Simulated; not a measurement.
Run report: C3H4O2, molecular dynamics (part 1 of 2)

The run: molecular dynamics of C3H4O2. Method and program: UKS PBE-d3bjatm/def2-SVP.

The geometry comes from this level: PBE0-D4/def2-TZVP. Figures and captions count atoms from 1; the log counts them from 0 in places.

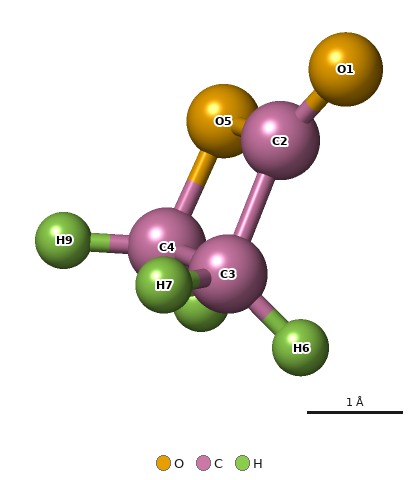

**Figure 1.** The input geometry (ball-and-stick view, seen at a tilt; atoms are numbered from 1 in the order of the input). Bond lengths as drawn: C–C 1.52 to 1.53 Å, C–H 1.09 Å and C–O 1.18 to 1.45 Å.

Input file
```yaml
crystal:
  periodic: [false, false, false]
  atoms:
    - {symbol: O, position_ang: [-0.250605, 0.460217, -2.284748]}
    - {symbol: C, position_ang: [-0.242265, 0.221618, -1.126106]}
    - {symbol: C, position_ang: [0.780630, 0.015519, -0.023378]}
    - {symbol: C, position_ang: [-0.454829, -0.190051, 0.846795]}
    - {symbol: O, position_ang: [-1.315157, 0.029751, -0.305273]}
    - {symbol: H, position_ang: [1.423546, -0.850839, -0.172693]}
    - {symbol: H, position_ang: [1.386339, 0.895755, 0.187640]}
    - {symbol: H, position_ang: [-0.601159, -1.192141, 1.248983]}
    - {symbol: H, position_ang: [-0.638100, 0.563970, 1.611779]}
basis:
  gaussian: {orbitals: def2-SVP}
magnetization: {spin_polarized: true, initial_magnetization: 0}
hamiltonian: {xc: {name: PBE}, dispersion: d3bjatm}
md: {timestep: 0.5 fs, n_steps: 50, ensemble: nvt_nose_hoover, temperature: 700, initial_velocities: maxwell_boltzmann, seed: 347}
```

Launched with:
```bash
dft run in.yaml --threads 4 --pin off --events-out ev --progress --plain --max-ram 10444MiB
```

Output
```
Functional definition: PBE
  name "PBE"
  cite "Perdew, Burke & Ernzerhof, Phys. Rev. Lett. 77, 3865 (1996) doi:10.1103/PhysRevLett.77.3865"
  parent pbe
  parameter kappa = 0.804
  parameter beta = 0.06672455060314922
  exchange = pbe_x(kappa = kappa, mu = beta*pi^2/3)
  correlation = pbe_c(beta = beta)
992 factors; their error is unknown
mean field evaluation 1: about -7248.9981 eV, gradient 4.1e1 eV
mean field evaluation 2: about -7238.1532 eV, gradient 6.7e1 eV
mean field evaluation 4: about -7256.0533 eV, gradient 4.7e0 eV
mean field evaluation 8: about -7256.1409 eV, gradient 2.0e-1 eV
mean field evaluation 16: about -7256.0858 eV, gradient 1.3e-4 eV
mean field -7256.08582884 eV, -266.6562358584 hartree, gradient 2.7e-5 eV, S^2 0.000000; 0 other end points of the search recorded, 0 dependent functions left out
the calculation of the forces begins
reference -7256.08585479 eV, -266.6562368118 hartree; 19, 19 occupied and 71, 71 virtual orbitals, 992 factors
md step     0: t =     0.00 fs  T =   700.0 K  F+E_penalty+E_count = -7256.23886742 eV  E_kin = 0.633374 eV  conserved = -7255.60549342 eV  (30 SCF iters)
these checks for a lower state are left out or cut short: starts, cluster_reference, orbital_swaps, neighbouring_geometries, increment
992 factors; their error is unknown
mean field -7256.07049273 eV, -266.6556722666 hartree, gradient 1.2e-5 eV, S^2 0.000000; 0 other end points of the search recorded, 0 dependent functions left out
the calculation of the forces begins
reference -7256.07051868 eV, -266.6556732202 hartree; 19, 19 occupied and 71, 71 virtual orbitals, 992 factors
md step     1: t =     0.50 fs  T =   683.0 K  F+E_penalty+E_count = -7256.22337730 eV  E_kin = 0.617955 eV  conserved = -7255.60542245 eV  (34 SCF iters)
[... from here on the SCF iterations and repeated set-up lines of each step are left out, up to the last step ...]
md step     2: t =     1.00 fs  T =   639.3 K  F+E_penalty+E_count = -7256.18332189 eV  E_kin = 0.578462 eV  conserved = -7255.60486086 eV  (35 SCF iters)
md step     3: t =     1.50 fs  T =   578.3 K  F+E_penalty+E_count = -7256.12736478 eV  E_kin = 0.523280 eV  conserved = -7255.60408922 eV  (34 SCF iters)
md step     4: t =     2.00 fs  T =   512.7 K  F+E_penalty+E_count = -7256.06736757 eV  E_kin = 0.463912 eV  conserved = -7255.60346667 eV  (34 SCF iters)
md step     5: t =     2.50 fs  T =   453.0 K  F+E_penalty+E_count = -7256.01303552 eV  E_kin = 0.409857 eV  conserved = -7255.60320229 eV  (35 SCF iters)
md step     6: t =     3.00 fs  T =   404.0 K  F+E_penalty+E_count = -7255.96871967 eV  E_kin = 0.365507 eV  conserved = -7255.60325425 eV  (34 SCF iters)
md step     7: t =     3.50 fs  T =   365.3 K  F+E_penalty+E_count = -7255.93386165 eV  E_kin = 0.330494 eV  conserved = -7255.60343187 eV  (35 SCF iters)
md step     8: t =     4.00 fs  T =   334.0 K  F+E_penalty+E_count = -7255.90570424 eV  E_kin = 0.302224 eV  conserved = -7255.60357368 eV  (34 SCF iters)
md step     9: t =     4.50 fs  T =   307.5 K  F+E_penalty+E_count = -7255.88174124 eV  E_kin = 0.278232 eV  conserved = -7255.60363636 eV  (35 SCF iters)
md step    10: t =     5.00 fs  T =   284.1 K  F+E_penalty+E_count = -7255.86053599 eV  E_kin = 0.257038 eV  conserved = -7255.60366343 eV  (34 SCF iters)
md step    11: t =     5.50 fs  T =   262.8 K  F+E_penalty+E_count = -7255.84125382 eV  E_kin = 0.237756 eV  conserved = -7255.60370606 eV  (34 SCF iters)
md step    12: t =     6.00 fs  T =   242.6 K  F+E_penalty+E_count = -7255.82302317 eV  E_kin = 0.219514 eV  conserved = -7255.60376502 eV  (35 SCF iters)
md step    13: t =     6.50 fs  T =   222.7 K  F+E_penalty+E_count = -7255.80498353 eV  E_kin = 0.201509 eV  conserved = -7255.60378003 eV  (36 SCF iters)
md step    14: t =     7.00 fs  T =   203.2 K  F+E_penalty+E_count = -7255.78718339 eV  E_kin = 0.183877 eV  conserved = -7255.60366462 eV  (35 SCF iters)
md step    15: t =     7.50 fs  T =   186.6 K  F+E_penalty+E_count = -7255.77179870 eV  E_kin = 0.168838 eV  conserved = -7255.60337330 eV  (36 SCF iters)
md step    16: t =     8.00 fs  T =   178.1 K  F+E_penalty+E_count = -7255.76367600 eV  E_kin = 0.161177 eV  conserved = -7255.60296805 eV  (35 SCF iters)
md step    17: t =     8.50 fs  T =   184.7 K  F+E_penalty+E_count = -7255.76924360 eV  E_kin = 0.167141 eV  conserved = -7255.60263457 eV  (31 SCF iters)
md step    18: t =     9.00 fs  T =   211.8 K  F+E_penalty+E_count = -7255.79362664 eV  E_kin = 0.191628 eV  conserved = -7255.60260631 eV  (35 SCF iters)
md step    19: t =     9.50 fs  T =   259.5 K  F+E_penalty+E_count = -7255.83715665 eV  E_kin = 0.234844 eV  conserved = -7255.60301738 eV  (35 SCF iters)
md step    20: t =    10.00 fs  T =   321.0 K  F+E_penalty+E_count = -7255.89344485 eV  E_kin = 0.290492 eV  conserved = -7255.60378516 eV  (35 SCF iters)
md step    21: t =    10.50 fs  T =   383.6 K  F+E_penalty+E_count = -7255.95071769 eV  E_kin = 0.347095 eV  conserved = -7255.60461830 eV  (35 SCF iters)
md step    22: t =    11.00 fs  T =   433.5 K  F+E_penalty+E_count = -7255.99624452 eV  E_kin = 0.392278 eV  conserved = -7255.60516052 eV  (35 SCF iters)
md step    23: t =    11.50 fs  T =   461.9 K  F+E_penalty+E_count = -7256.02170837 eV  E_kin = 0.417946 eV  conserved = -7255.60518188 eV  (35 SCF iters)
md step    24: t =    12.00 fs  T =   468.2 K  F+E_penalty+E_count = -7256.02665106 eV  E_kin = 0.423599 eV  conserved = -7255.60471216 eV  (34 SCF iters)
md step    25: t =    12.50 fs  T =   459.6 K  F+E_penalty+E_count = -7256.01802073 eV  E_kin = 0.415896 eV  conserved = -7255.60403232 eV  (35 SCF iters)
md step    26: t =    13.00 fs  T =   447.2 K  F+E_penalty+E_count = -7256.00598749 eV  E_kin = 0.404638 eV  conserved = -7255.60350628 eV  (34 SCF iters)
md step    27: t =    13.50 fs  T =   439.4 K  F+E_penalty+E_count = -7255.99854223 eV  E_kin = 0.397602 eV  conserved = -7255.60334832 eV  (35 SCF iters)
md step    28: t =    14.00 fs  T =   439.2 K  F+E_penalty+E_count = -7255.99824196 eV  E_kin = 0.397392 eV  conserved = -7255.60351444 eV  (36 SCF iters)
md step    29: t =    14.50 fs  T =   444.1 K  F+E_penalty+E_count = -7256.00268988 eV  E_kin = 0.401817 eV  conserved = -7255.60380222 eV  (36 SCF iters)
md step    30: t =    15.00 fs  T =   449.4 K  F+E_penalty+E_count = -7256.00741236 eV  E_kin = 0.406584 eV  conserved = -7255.60403340 eV  (36 SCF iters)
md step    31: t =    15.50 fs  T =   450.8 K  F+E_penalty+E_count = -7256.00853688 eV  E_kin = 0.407877 eV  conserved = -7255.60415110 eV  (36 SCF iters)
md step    32: t =    16.00 fs  T =   445.8 K  F+E_penalty+E_count = -7256.00379377 eV  E_kin = 0.403384 eV  conserved = -7255.60419250 eV  (35 SCF iters)
md step    33: t =    16.50 fs  T =   433.2 K  F+E_penalty+E_count = -7255.99213664 eV  E_kin = 0.392004 eV  conserved = -7255.60420893 eV  (35 SCF iters)
md step    34: t =    17.00 fs  T =   412.5 K  F+E_penalty+E_count = -7255.97309307 eV  E_kin = 0.373253 eV  conserved = -7255.60420635 eV  (36 SCF iters)
md step    35: t =    17.50 fs  T =   383.7 K  F+E_penalty+E_count = -7255.94670558 eV  E_kin = 0.347214 eV  conserved = -7255.60413890 eV  (32 SCF iters)
md step    36: t =    18.00 fs  T =   348.3 K  F+E_penalty+E_count = -7255.91420439 eV  E_kin = 0.315175 eV  conserved = -7255.60394171 eV  (36 SCF iters)
md step    37: t =    18.50 fs  T =   310.0 K  F+E_penalty+E_count = -7255.87890723 eV  E_kin = 0.280475 eV  conserved = -7255.60359095 eV  (36 SCF iters)
md step    38: t =    19.00 fs  T =   274.9 K  F+E_penalty+E_count = -7255.84646154 eV  E_kin = 0.248691 eV  conserved = -7255.60315672 eV  (36 SCF iters)
md step    39: t =    19.50 fs  T =   250.3 K  F+E_penalty+E_count = -7255.82367087 eV  E_kin = 0.226459 eV  conserved = -7255.60280891 eV  (36 SCF iters)
md step    40: t =    20.00 fs  T =   242.0 K  F+E_penalty+E_count = -7255.81588684 eV  E_kin = 0.218943 eV  conserved = -7255.60274559 eV  (35 SCF iters)
md step    41: t =    20.50 fs  T =   250.9 K  F+E_penalty+E_count = -7255.82406529 eV  E_kin = 0.227009 eV  conserved = -7255.60307038 eV  (36 SCF iters)
md step    42: t =    21.00 fs  T =   271.7 K  F+E_penalty+E_count = -7255.84329862 eV  E_kin = 0.245849 eV  conserved = -7255.60369715 eV  (36 SCF iters)
md step    43: t =    21.50 fs  T =   294.4 K  F+E_penalty+E_count = -7255.86420740 eV  E_kin = 0.266362 eV  conserved = -7255.60435487 eV  (36 SCF iters)
md step    44: t =    22.00 fs  T =   308.5 K  F+E_penalty+E_count = -7255.87706574 eV  E_kin = 0.279152 eV  conserved = -7255.60470902 eV  (35 SCF iters)
md step    45: t =    22.50 fs  T =   308.7 K  F+E_penalty+E_count = -7255.87680872 eV  E_kin = 0.279358 eV  conserved = -7255.60454692 eV  (35 SCF iters)
md step    46: t =    23.00 fs  T =   298.0 K  F+E_penalty+E_count = -7255.86612871 eV  E_kin = 0.269596 eV  conserved = -7255.60393271 eV  (36 SCF iters)
md step    47: t =    23.50 fs  T =   286.1 K  F+E_penalty+E_count = -7255.85439979 eV  E_kin = 0.258886 eV  conserved = -7255.60321427 eV  (36 SCF iters)
md step    48: t =    24.00 fs  T =   284.8 K  F+E_penalty+E_count = -7255.85246601 eV  E_kin = 0.257658 eV  conserved = -7255.60280968 eV  (36 SCF iters)
md step    49: t =    24.50 fs  T =   300.5 K  F+E_penalty+E_count = -7255.86645872 eV  E_kin = 0.271869 eV  conserved = -7255.60290902 eV  (36 SCF iters)
these checks for a lower state are left out or cut short: starts, cluster_reference, orbital_swaps, neighbouring_geometries, increment
992 factors; their error is unknown
mean field -7255.74294845 eV, -266.6436352365 hartree, gradient 1.5e-5 eV, S^2 0.000000; 0 other end points of the search recorded, 0 dependent functions left out
the calculation of the forces begins
reference -7255.74297435 eV, -266.6436361881 hartree; 19, 19 occupied and 71, 71 virtual orbitals, 992 factors
992 factors; their error is unknown
mean field evaluation 416: about -7255.7953 eV, gradient 7.9e-1 eV
mean field -7255.74294845 eV, -266.6436352365 hartree, gradient 2.0e-5 eV, S^2 0.000000; 1 other end points of the search recorded, 0 dependent functions left out
the calculation of the forces begins
reference -7255.74297435 eV, -266.6436361881 hartree; 19, 19 occupied and 71, 71 virtual orbitals, 992 factors
md step    50: t =    25.00 fs  T =   331.8 K  F+E_penalty+E_count = -7255.89493416 eV  E_kin = 0.300243 eV  conserved = -7255.60336184 eV  (33 SCF iters)
```

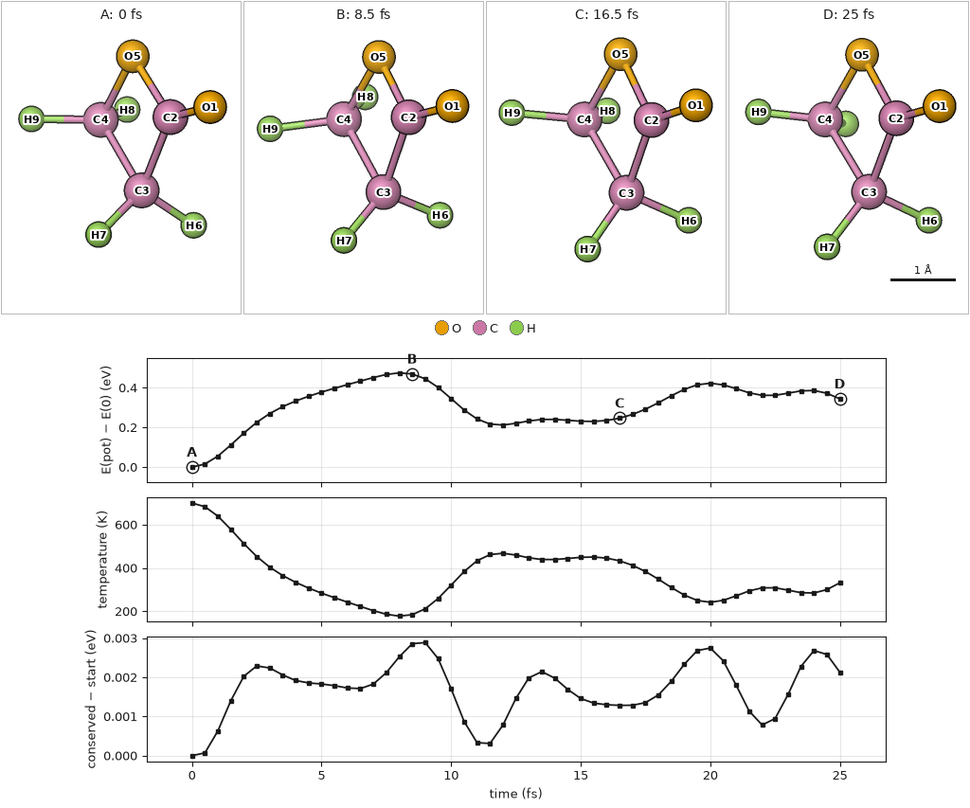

**Figure 2.** Frames of the molecular dynamics (ball-and-stick, seen at a tilt) above the curves, on which the letters mark them. The trajectory kept here has 51 frames over 25 fs. The temperature starts at 700 K, ranges from 178 to 700 K and averages 353 K over the second half. The potential energy ends 0.344 eV above its first value. The conserved quantity stays within 0.0029 eV. After an unweighted best fit of the last frame on the first, the root-mean-square displacement is 0.14 Å, and H8 has moved furthest (0.26 Å).

```
Total energy: -7255.89496005 eV, -266.6492215596 hartree
Atom 0 at    -0.257481     0.477947    -2.347087 Å, force     0.113904     0.002154     1.833103 eV/Å
Atom 1 at    -0.224535     0.283674    -1.149791 Å, force    -0.527214    -0.873951    -0.064247 eV/Å
Atom 2 at     0.799515    -0.013718     0.010321 Å, force     0.559903     0.977081    -0.359523 eV/Å
Atom 3 at    -0.470204    -0.161428     0.883137 Å, force     1.203891    -2.142119    -1.017170 eV/Å
Atom 4 at    -1.337394    -0.024159    -0.291332 Å, force     0.922469    -0.049643    -0.644385 eV/Å
Atom 5 at     1.359115    -0.974147    -0.242217 Å, force    -0.518161     0.700011     0.406673 eV/Å
Atom 6 at     1.573925     0.780584     0.318386 Å, force    -0.871665    -0.726764    -0.552924 eV/Å
Atom 7 at    -0.410266    -1.155064     1.458401 Å, force    -0.880096     0.697238    -0.848877 eV/Å
Atom 8 at    -0.743158     0.607505     1.556962 Å, force    -0.003031     1.415992     1.247350 eV/Å
Dipole moment:     0.387875    -0.113760     0.681003 e Å
```

Trajectory as extended XYZ (Å, eV, eV/Å), 23 of the 51 frames kept, from step=0 to step=50
```
9
Properties=species:S:1:pos:R:3:forces:R:3 step=0 time_fs=0.0 energy=-7256.23887 temperature=700.0
O    -0.2506    0.4602   -2.2847    0.0125   0.3164  -1.5295
C    -0.2423    0.2216   -1.1261    0.1992  -0.1486   0.7281
C     0.7806    0.0155   -0.0234   -0.0860  -0.0291   0.1427
C    -0.4548   -0.1901    0.8468    0.1305   0.0535  -0.2521
O    -1.3152    0.0298   -0.3053   -0.8383  -0.0412   0.1192
H     1.4235   -0.8508   -0.1727    0.3860  -0.4622  -0.0737
H     1.3863    0.8958    0.1876    0.3670   0.4685   0.1188
H    -0.6012   -1.1921    1.2490   -0.0755  -0.5564   0.2748
H    -0.6381    0.5640    1.6118   -0.0954   0.3990   0.4718
9
Properties=species:S:1:pos:R:3:forces:R:3 step=2 time_fs=1.0 energy=-7256.18332 temperature=639.3
O    -0.2531    0.4569   -2.2787    0.0138   0.3782  -1.6479
C    -0.2472    0.2276   -1.1179    0.6198  -0.1311   0.2727
C     0.7802    0.0187   -0.0246    0.6512  -0.0294   0.2754
C    -0.4553   -0.1849    0.8424    0.1398  -1.5830  -0.5099
O    -1.3079    0.0253   -0.3127   -1.3780   0.0955   0.4785
H     1.4035   -0.8800   -0.1782    0.1775   0.0354  -0.0387
H     1.4086    0.9105    0.1934   -0.0373  -0.2167  -0.0165
H    -0.6498   -1.2051    1.2515    0.2469   0.2050  -0.0223
H    -0.5982    0.5434    1.5993   -0.4337   1.2461   1.2086
9
Properties=species:S:1:pos:R:3:forces:R:3 step=5 time_fs=2.5 energy=-7256.01304 temperature=453.0
O    -0.2567    0.4523   -2.2714    0.0281   0.4303  -1.5940
C    -0.2536    0.2364   -1.1055    1.2779  -0.0359  -0.6811
C     0.7808    0.0235   -0.0259    1.4911  -0.2535   0.3922
C    -0.4559   -0.1796    0.8352   -0.1019  -2.6904  -0.0804
O    -1.2987    0.0187   -0.3233   -2.1531   0.2366   1.0606
H     1.3760   -0.9216   -0.1871   -0.0732   0.7382   0.0120
H     1.4402    0.9273    0.2015   -0.4977  -0.9504  -0.1612
H    -0.7173   -1.2191    1.2543    0.7022   0.9948  -0.3145
H    -0.5465    0.5356    1.6029   -0.6734   1.5301   1.3663
9
Properties=species:S:1:pos:R:3:forces:R:3 step=7 time_fs=3.5 energy=-7255.93386 temperature=365.3
O    -0.2591    0.4496   -2.2677    0.0489   0.4527  -1.4685
C    -0.2567    0.2422   -1.0977    1.6690   0.0452  -1.3570
C     0.7826    0.0264   -0.0264    1.6712  -0.4839   0.4199
C    -0.4563   -0.1788    0.8302   -0.2889  -2.2684   0.8570
O    -1.2941    0.0145   -0.3296   -2.5796   0.2850   1.4117
H     1.3572   -0.9414   -0.1929   -0.1134   1.0046   0.0197
H     1.4561    0.9281    0.2052   -0.6155  -1.1290  -0.1877
H    -0.7545   -1.2176    1.2527    0.9150   1.1564  -0.3618
H    -0.5199    0.5484    1.6215   -0.7066   0.9375   0.6667
```

A run of the calculation behind this (9 atoms in its input) needed 59 s on 4 threads of Arm Neoverse V1. The host was shared with other jobs. The program was a development build.
